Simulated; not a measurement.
# Molecular dynamics of AlBH2SF2 (part 1 of 2)

System: AlBH2SF2.
Method: UKS PBE-d4/6-31G*.

The geometry comes from this level: PBE0-D4/def2-TZVP. Figures and captions count atoms from 1; the log counts them from 0 in places.

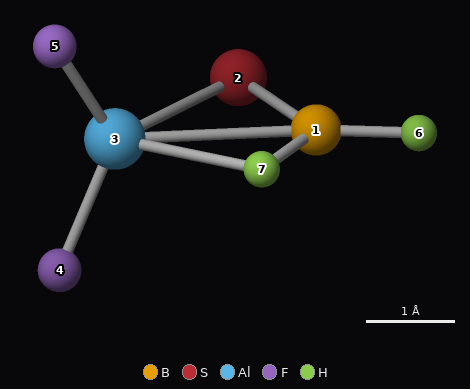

The structure as given in the input (ball-and-stick view, seen at a tilt; atoms are numbered from 1 in the order of the input). Sticks mark near contacts. Bond lengths as drawn: Al–B 2.32 Å, Al–F 1.64 Å, Al–H 1.92 Å, Al–S 2.19 Å, B–H 1.19 to 1.25 Å and B–S 1.76 Å.

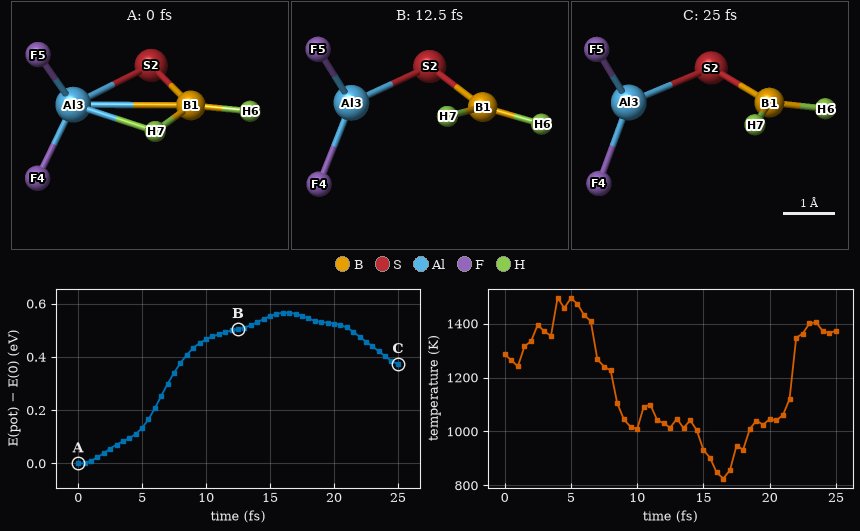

Frames of the molecular dynamics (ball-and-stick, seen at a tilt) above the curves, on which the letters mark them. The trajectory kept here has 51 frames over 25 fs. The temperature starts at 1286 K, ranges from 826 to 1497 K and averages 1090 K over the second half. The potential energy ends 0.373 eV above its first value. After an unweighted best fit of the last frame on the first, the root-mean-square displacement is 0.34 Å, and H7 has moved furthest (0.55 Å).

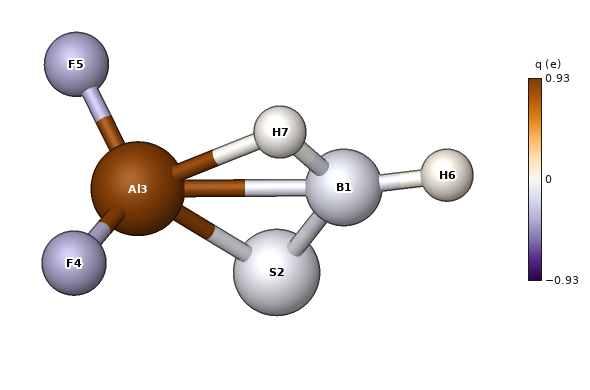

Mulliken charges, as the colour of each atom (ball-and-stick view, seen at a tilt; atoms are numbered from 1 in the order of the input). By element: B −0.14, S −0.09, Al +0.89, F −0.37 and H +0.02 to +0.06 e.

The input and output of the run follow.

The input:
```yaml
crystal:
  periodic: [false, false, false]
  atoms:
    - {symbol: B, position_ang: [-0.892422, 0.838543, -0.090543]}
    - {symbol: S, position_ang: [-1.303384, -0.480987, 0.993621]}
    - {symbol: Al, position_ang: [0.693720, -0.829582, 0.172554]}
    - {symbol: F, position_ang: [0.889841, -1.813716, -1.123546]}
    - {symbol: F, position_ang: [2.022368, -0.397248, 1.029665]}
    - {symbol: H, position_ang: [-1.560683, 1.782099, -0.359822]}
    - {symbol: H, position_ang: [0.211958, 0.832892, -0.667630]}
basis:
  gaussian: {orbitals: "6-31G*"}
magnetization: {spin_polarized: true, initial_magnetization: 0}
hamiltonian: {xc: {name: PBE}, dispersion: d4}
md: {timestep: 0.5 fs, n_steps: 50, ensemble: nvt_langevin, temperature: 1500, initial_velocities: maxwell_boltzmann, friction: 0.01, seed: 28}
```

Launched with:
```bash
dft run in.yaml --threads 2 --pin off --events-out ev --progress --plain --max-ram 4352MiB
```

Log:
```
Functional definition: PBE
  name "PBE"
  cite "Perdew, Burke & Ernzerhof, Phys. Rev. Lett. 77, 3865 (1996) doi:10.1103/PhysRevLett.77.3865"
  parent pbe
  parameter kappa = 0.804
  parameter beta = 0.06672455060314922
  exchange = pbe_x(kappa = kappa, mu = beta*pi^2/3)
  correlation = pbe_c(beta = beta)
899 factors; their error is unknown
mean field evaluation 1: about -23559.7581 eV, gradient 3.7e1 eV
mean field evaluation 2: about -23544.0297 eV, gradient 8.0e1 eV
mean field evaluation 4: about -23564.4629 eV, gradient 2.3e0 eV
mean field evaluation 8: about -23564.4937 eV, gradient 7.3e-2 eV
mean field evaluation 16: about -23564.4425 eV, gradient 2.8e-5 eV
mean field -23564.44247311 eV, -865.9772883341 hartree, gradient 2.9e-5 eV, S^2 0.000000; 0 other end points of the search recorded, 0 dependent functions left out
the calculation of the forces begins
reference -23564.44251895 eV, -865.9772900186 hartree; 27, 27 occupied and 60, 60 virtual orbitals, 899 factors
md step     0: t =     0.00 fs  T =  1285.7 K  F+E_penalty+E_count = -23564.60203117 eV  E_kin = 1.163340 eV  (29 SCF iters)
these checks for a lower state are left out or cut short: starts, cluster_reference, orbital_swaps, neighbouring_geometries, increment
899 factors; their error is unknown
mean field -23564.44224950 eV, -865.9772801166 hartree, gradient 7.7e-6 eV, S^2 0.000000; 0 other end points of the search recorded, 0 dependent functions left out
the calculation of the forces begins
reference -23564.44229531 eV, -865.9772818001 hartree; 27, 27 occupied and 60, 60 virtual orbitals, 899 factors
md step     1: t =     0.50 fs  T =  1264.7 K  F+E_penalty+E_count = -23564.60162636 eV  E_kin = 1.144311 eV  (32 SCF iters, 3 dispersion substeps)
[... from here on the SCF iterations and repeated set-up lines of each step are left out, up to the last step ...]
md step     2: t =     1.00 fs  T =  1241.2 K  F+E_penalty+E_count = -23564.59224990 eV  E_kin = 1.123068 eV  (32 SCF iters, 3 dispersion substeps)
md step     3: t =     1.50 fs  T =  1315.1 K  F+E_penalty+E_count = -23564.57928286 eV  E_kin = 1.189913 eV  (32 SCF iters, 3 dispersion substeps)
md step     4: t =     2.00 fs  T =  1335.1 K  F+E_penalty+E_count = -23564.56344600 eV  E_kin = 1.208060 eV  (32 SCF iters, 3 dispersion substeps)
md step     5: t =     2.50 fs  T =  1395.4 K  F+E_penalty+E_count = -23564.54637356 eV  E_kin = 1.262629 eV  (32 SCF iters, 3 dispersion substeps)
md step     6: t =     3.00 fs  T =  1371.0 K  F+E_penalty+E_count = -23564.53104259 eV  E_kin = 1.240504 eV  (32 SCF iters, 3 dispersion substeps)
md step     7: t =     3.50 fs  T =  1354.8 K  F+E_penalty+E_count = -23564.51913978 eV  E_kin = 1.225867 eV  (32 SCF iters, 3 dispersion substeps)
md step     8: t =     4.00 fs  T =  1496.5 K  F+E_penalty+E_count = -23564.50750274 eV  E_kin = 1.354097 eV  (32 SCF iters, 3 dispersion substeps)
md step     9: t =     4.50 fs  T =  1457.4 K  F+E_penalty+E_count = -23564.49148507 eV  E_kin = 1.318683 eV  (31 SCF iters, 3 dispersion substeps)
md step    10: t =     5.00 fs  T =  1494.2 K  F+E_penalty+E_count = -23564.46877329 eV  E_kin = 1.351947 eV  (32 SCF iters, 3 dispersion substeps)
md step    11: t =     5.50 fs  T =  1472.9 K  F+E_penalty+E_count = -23564.43629754 eV  E_kin = 1.332672 eV  (32 SCF iters, 3 dispersion substeps)
md step    12: t =     6.00 fs  T =  1431.4 K  F+E_penalty+E_count = -23564.39476697 eV  E_kin = 1.295161 eV  (32 SCF iters, 3 dispersion substeps)
md step    13: t =     6.50 fs  T =  1409.2 K  F+E_penalty+E_count = -23564.34806859 eV  E_kin = 1.275084 eV  (31 SCF iters, 3 dispersion substeps)
md step    14: t =     7.00 fs  T =  1267.5 K  F+E_penalty+E_count = -23564.30247956 eV  E_kin = 1.146818 eV  (31 SCF iters, 3 dispersion substeps)
md step    15: t =     7.50 fs  T =  1240.8 K  F+E_penalty+E_count = -23564.26134875 eV  E_kin = 1.122690 eV  (32 SCF iters, 3 dispersion substeps)
md step    16: t =     8.00 fs  T =  1226.3 K  F+E_penalty+E_count = -23564.22426737 eV  E_kin = 1.109569 eV  (32 SCF iters, 3 dispersion substeps)
md step    17: t =     8.50 fs  T =  1104.8 K  F+E_penalty+E_count = -23564.19381416 eV  E_kin = 0.999600 eV  (32 SCF iters, 3 dispersion substeps)
md step    18: t =     9.00 fs  T =  1044.7 K  F+E_penalty+E_count = -23564.16830330 eV  E_kin = 0.945293 eV  (30 SCF iters, 3 dispersion substeps)
md step    19: t =     9.50 fs  T =  1017.5 K  F+E_penalty+E_count = -23564.14971249 eV  E_kin = 0.920663 eV  (32 SCF iters, 3 dispersion substeps)
md step    20: t =    10.00 fs  T =  1008.5 K  F+E_penalty+E_count = -23564.13624030 eV  E_kin = 0.912475 eV  (33 SCF iters, 3 dispersion substeps)
md step    21: t =    10.50 fs  T =  1092.0 K  F+E_penalty+E_count = -23564.12500358 eV  E_kin = 0.988060 eV  (32 SCF iters, 3 dispersion substeps)
md step    22: t =    11.00 fs  T =  1099.1 K  F+E_penalty+E_count = -23564.11722687 eV  E_kin = 0.994489 eV  (33 SCF iters, 3 dispersion substeps)
md step    23: t =    11.50 fs  T =  1043.4 K  F+E_penalty+E_count = -23564.10902685 eV  E_kin = 0.944115 eV  (32 SCF iters, 3 dispersion substeps)
md step    24: t =    12.00 fs  T =  1030.1 K  F+E_penalty+E_count = -23564.10215380 eV  E_kin = 0.932063 eV  (32 SCF iters, 3 dispersion substeps)
md step    25: t =    12.50 fs  T =  1014.3 K  F+E_penalty+E_count = -23564.09762641 eV  E_kin = 0.917719 eV  (32 SCF iters, 3 dispersion substeps)
md step    26: t =    13.00 fs  T =  1047.6 K  F+E_penalty+E_count = -23564.09141577 eV  E_kin = 0.947933 eV  (32 SCF iters, 3 dispersion substeps)
md step    27: t =    13.50 fs  T =  1012.5 K  F+E_penalty+E_count = -23564.08274750 eV  E_kin = 0.916170 eV  (32 SCF iters, 3 dispersion substeps)
md step    28: t =    14.00 fs  T =  1041.8 K  F+E_penalty+E_count = -23564.07230701 eV  E_kin = 0.942657 eV  (32 SCF iters, 3 dispersion substeps)
md step    29: t =    14.50 fs  T =  1004.7 K  F+E_penalty+E_count = -23564.05976447 eV  E_kin = 0.909034 eV  (32 SCF iters, 3 dispersion substeps)
md step    30: t =    15.00 fs  T =   931.6 K  F+E_penalty+E_count = -23564.04840768 eV  E_kin = 0.842954 eV  (32 SCF iters, 3 dispersion substeps)
md step    31: t =    15.50 fs  T =   902.7 K  F+E_penalty+E_count = -23564.04051031 eV  E_kin = 0.816771 eV  (32 SCF iters, 3 dispersion substeps)
md step    32: t =    16.00 fs  T =   848.0 K  F+E_penalty+E_count = -23564.03584778 eV  E_kin = 0.767274 eV  (32 SCF iters, 3 dispersion substeps)
md step    33: t =    16.50 fs  T =   825.6 K  F+E_penalty+E_count = -23564.03555149 eV  E_kin = 0.746990 eV  (32 SCF iters, 3 dispersion substeps)
md step    34: t =    17.00 fs  T =   856.1 K  F+E_penalty+E_count = -23564.03976900 eV  E_kin = 0.774645 eV  (32 SCF iters, 3 dispersion substeps)
md step    35: t =    17.50 fs  T =   947.2 K  F+E_penalty+E_count = -23564.04793078 eV  E_kin = 0.857044 eV  (33 SCF iters, 3 dispersion substeps)
md step    36: t =    18.00 fs  T =   932.7 K  F+E_penalty+E_count = -23564.05758392 eV  E_kin = 0.843881 eV  (30 SCF iters, 3 dispersion substeps)
md step    37: t =    18.50 fs  T =  1008.9 K  F+E_penalty+E_count = -23564.06630888 eV  E_kin = 0.912858 eV  (30 SCF iters, 3 dispersion substeps)
md step    38: t =    19.00 fs  T =  1040.7 K  F+E_penalty+E_count = -23564.07130114 eV  E_kin = 0.941644 eV  (31 SCF iters, 3 dispersion substeps)
md step    39: t =    19.50 fs  T =  1025.2 K  F+E_penalty+E_count = -23564.07330166 eV  E_kin = 0.927579 eV  (32 SCF iters, 3 dispersion substeps)
md step    40: t =    20.00 fs  T =  1045.5 K  F+E_penalty+E_count = -23564.07646009 eV  E_kin = 0.945996 eV  (32 SCF iters, 3 dispersion substeps)
md step    41: t =    20.50 fs  T =  1041.3 K  F+E_penalty+E_count = -23564.08163353 eV  E_kin = 0.942231 eV  (32 SCF iters, 3 dispersion substeps)
md step    42: t =    21.00 fs  T =  1060.4 K  F+E_penalty+E_count = -23564.09139206 eV  E_kin = 0.959481 eV  (32 SCF iters, 3 dispersion substeps)
md step    43: t =    21.50 fs  T =  1120.4 K  F+E_penalty+E_count = -23564.10724793 eV  E_kin = 1.013767 eV  (32 SCF iters, 3 dispersion substeps)
md step    44: t =    22.00 fs  T =  1347.4 K  F+E_penalty+E_count = -23564.12563454 eV  E_kin = 1.219116 eV  (32 SCF iters, 3 dispersion substeps)
md step    45: t =    22.50 fs  T =  1363.2 K  F+E_penalty+E_count = -23564.14438457 eV  E_kin = 1.233487 eV  (32 SCF iters, 3 dispersion substeps)
md step    46: t =    23.00 fs  T =  1400.7 K  F+E_penalty+E_count = -23564.16190960 eV  E_kin = 1.267341 eV  (32 SCF iters, 3 dispersion substeps)
md step    47: t =    23.50 fs  T =  1405.3 K  F+E_penalty+E_count = -23564.18017372 eV  E_kin = 1.271556 eV  (32 SCF iters, 3 dispersion substeps)
md step    48: t =    24.00 fs  T =  1372.4 K  F+E_penalty+E_count = -23564.19908493 eV  E_kin = 1.241808 eV  (32 SCF iters, 3 dispersion substeps)
md step    49: t =    24.50 fs  T =  1364.7 K  F+E_penalty+E_count = -23564.21622179 eV  E_kin = 1.234785 eV  (32 SCF iters, 3 dispersion substeps)
these checks for a lower state are left out or cut short: starts, cluster_reference, orbital_swaps, neighbouring_geometries, increment
899 factors; their error is unknown
mean field -23564.07496606 eV, -865.9637826992 hartree, gradient 9.3e-6 eV, S^2 0.000000; 0 other end points of the search recorded, 0 dependent functions left out
the calculation of the forces begins
reference -23564.07501228 eV, -865.9637843977 hartree; 27, 27 occupied and 60, 60 virtual orbitals, 899 factors
899 factors; their error is unknown
mean field evaluation 416: about -23564.0750 eV, gradient 1.6e-2 eV
mean field -23564.07496606 eV, -865.9637826992 hartree, gradient 9.3e-6 eV, S^2 0.000000; 1 other end points of the search recorded, 0 dependent functions left out
the calculation of the forces begins
reference -23564.07501228 eV, -865.9637843977 hartree; 27, 27 occupied and 60, 60 virtual orbitals, 899 factors
md step    50: t =    25.00 fs  T =  1373.7 K  F+E_penalty+E_count = -23564.22920185 eV  E_kin = 1.242951 eV  (30 SCF iters, 3 dispersion substeps)
Total energy: -23564.22924807 eV, -865.9694524584 hartree
Atom 0 at    -1.005409     1.088692    -0.260672 Å, force    -0.341064    -0.693489     0.060101 eV/Å
Atom 1 at    -1.341050    -0.373344     0.763451 Å, force     0.547035     0.209805    -0.161575 eV/Å
Atom 2 at     0.741894    -0.986019     0.314633 Å, force    -0.380081    -0.995624    -1.209077 eV/Å
Atom 3 at     0.838558    -2.049122    -1.073736 Å, force     0.292769     1.370606     1.790758 eV/Å
Atom 4 at     1.981924    -0.556298     1.354213 Å, force    -0.186364    -0.233835    -0.563648 eV/Å
Atom 5 at    -1.993340     1.666483    -0.570645 Å, force    -0.157202     0.498505    -0.047271 eV/Å
Atom 6 at     0.059307     1.419173    -0.729880 Å, force     0.224907    -0.155968     0.130712 eV/Å
Dipole moment:    -0.015840     0.122467     0.039730 e Å
```

Trajectory as extended XYZ (Å, eV, eV/Å), 28 of the 51 frames kept, from step=0 to step=50:
```
7
Properties=species:S:1:pos:R:3:forces:R:3 step=0 time_fs=0.0 energy=-23564.60203 temperature=1285.7
B    -0.8924    0.8385   -0.0905    0.1176   0.1792  -0.1798
S    -1.3034   -0.4810    0.9936   -0.4383  -0.2925   0.4229
Al    0.6937   -0.8296    0.1726   -0.2851   0.1229   0.0691
F     0.8898   -1.8137   -1.1235    0.0921  -0.4617  -0.5653
F     2.0224   -0.3972    1.0297    0.5970   0.1699   0.3948
H    -1.5607    1.7821   -0.3598   -0.1565   0.2116  -0.0569
H     0.2120    0.8329   -0.6676    0.0732   0.0706  -0.0849
7
Properties=species:S:1:pos:R:3:forces:R:3 step=2 time_fs=1.0 energy=-23564.59225 temperature=1241.2
B    -0.9009    0.8538   -0.1085    0.2339  -0.5406   0.3468
S    -1.3017   -0.4791    0.9867   -0.5434  -0.0525   0.2620
Al    0.6918   -0.8376    0.1784    0.1018   0.1794   0.1383
F     0.8894   -1.8220   -1.1257    0.0836  -0.3108  -0.3806
F     2.0276   -0.3918    1.0453    0.2265   0.0334   0.1266
H    -1.5432    1.7822   -0.3973   -0.5674   0.6257  -0.1557
H     0.2047    0.8516   -0.6302    0.4650   0.0654  -0.3374
7
Properties=species:S:1:pos:R:3:forces:R:3 step=4 time_fs=2.0 energy=-23564.56345 temperature=1335.1
B    -0.9109    0.8671   -0.1260    0.3398  -0.9702   0.6721
S    -1.2999   -0.4767    0.9787   -0.6805   0.1273   0.1533
Al    0.6903   -0.8466    0.1854    0.4437   0.1961   0.0972
F     0.8901   -1.8304   -1.1297    0.0659  -0.1381  -0.1500
F     2.0315   -0.3883    1.0614   -0.0686  -0.0866  -0.0883
H    -1.5359    1.7867   -0.4410   -0.7917   0.8028  -0.2064
H     0.2039    0.8691   -0.5977    0.6914   0.0687  -0.4779
7
Properties=species:S:1:pos:R:3:forces:R:3 step=6 time_fs=3.0 energy=-23564.53104 temperature=1371.0
B    -0.9195    0.8824   -0.1432    0.3682  -1.1714   0.8827
S    -1.2981   -0.4734    0.9706   -0.8123   0.3102   0.0367
Al    0.6893   -0.8556    0.1927    0.7586   0.1989   0.0307
F     0.8908   -1.8393   -1.1339    0.0491   0.0337   0.0878
F     2.0343   -0.3849    1.0793   -0.3317  -0.2028  -0.2862
H    -1.5331    1.8032   -0.4800   -0.8279   0.7424  -0.1916
H     0.2075    0.8848   -0.5695    0.7960   0.0891  -0.5601
7
Properties=species:S:1:pos:R:3:forces:R:3 step=7 time_fs=3.5 energy=-23564.51914 temperature=1354.8
B    -0.9234    0.8898   -0.1508    0.3259  -1.1000   0.8965
S    -1.2977   -0.4719    0.9665   -0.8740   0.3909  -0.0159
Al    0.6888   -0.8599    0.1963    0.9120   0.2023  -0.0013
F     0.8906   -1.8439   -1.1360    0.0415   0.1149   0.2029
F     2.0355   -0.3837    1.0887   -0.4586  -0.2611  -0.3824
H    -1.5358    1.8163   -0.4998   -0.7306   0.5529  -0.1269
H     0.2116    0.8932   -0.5564    0.7838   0.1000  -0.5729
```

Time and hardware: the run behind this (7 atoms in its input) took 1.9 min of wall time on 2 threads of Intel Xeon Platinum 8375C. The host was shared, so the time is rough. The program was a development build.
